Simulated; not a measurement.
# LaScO₃: valence photoemission at four photon energies

LaScO₃ (space group Pnma, No. 62); a = 5.791 Å, b = 8.095 Å and c = 5.680 Å. Computed with PBE (a plane-wave cutoff of 420 eV and 4 × 4 × 4 k-points); the density of states was taken on 6 × 6 × 8 k-points. Each shell's density of states is weighted with its atomic cross section and its angular factor (linearly polarised light, analyser at 0°) and broadened (Gaussian of 0.35 eV, Lorentzian of 0.1 eV growing by 0.05 eV per eV of depth).

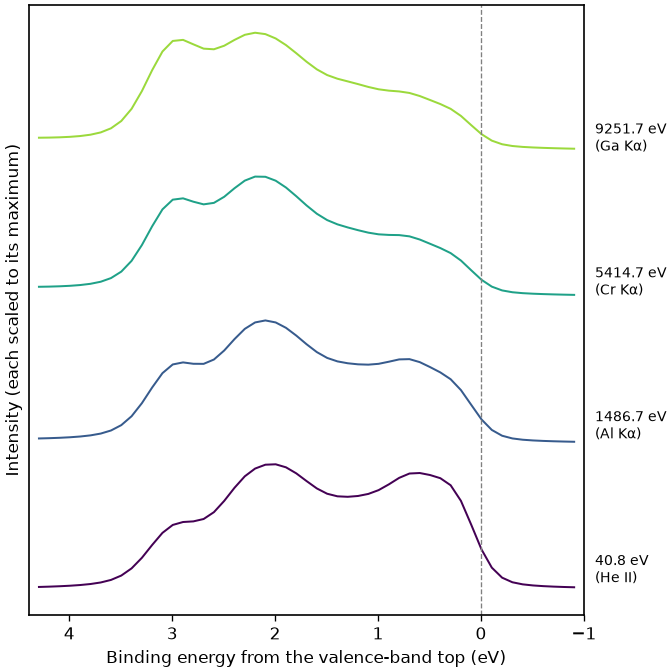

Shares of the plotted intensity:

| photon energy | O 2p (%) | La 5d (%) | La 6s (%) | La 5p (%) |
| --- | --- | --- | --- | --- |
| 40.8 eV (He II) | 90 | 2 | 0 | 0 |
| 1486.7 eV (Al Kα) | 31 | 41 | 2 | 3 |
| 5414.7 eV (Cr Kα) | 9 | 48 | 9 | 10 |
| 9251.7 eV (Ga Kα) | 5 | 38 | 16 | 13 |

La 5d gives 2 % of the plotted intensity at 40.8 eV and 38 % at 9251.7 eV. Other strong lines lie outside the plot: La 5p at 13.2 eV (with 1486.7, 5414.7 and 9251.7 eV photons), O 2s at 16.1 eV (with 1486.7 and 5414.7 eV photons), Sc 3p at 25.5 eV (with 1486.7, 5414.7 and 9251.7 eV photons) and La 5s at 29.9 eV (with 1486.7, 5414.7 and 9251.7 eV photons). Spin–orbit coupling, left out here, splits the La 5p line. With the lifetime broadening chosen here, their tails reach into the plot and count in the shares.

Measured spectra hold satellites and a background too, and their peaks are shifted by self-energy effects.

Cost of the run (SCF, bands and DOS, PBE, LaScO3, 20 atoms, k-mesh 4×4×4, cutoff 420 eV, dense mesh 6×6×8): 80 s of wall time on 4 threads of Arm Neoverse V2, shared host.
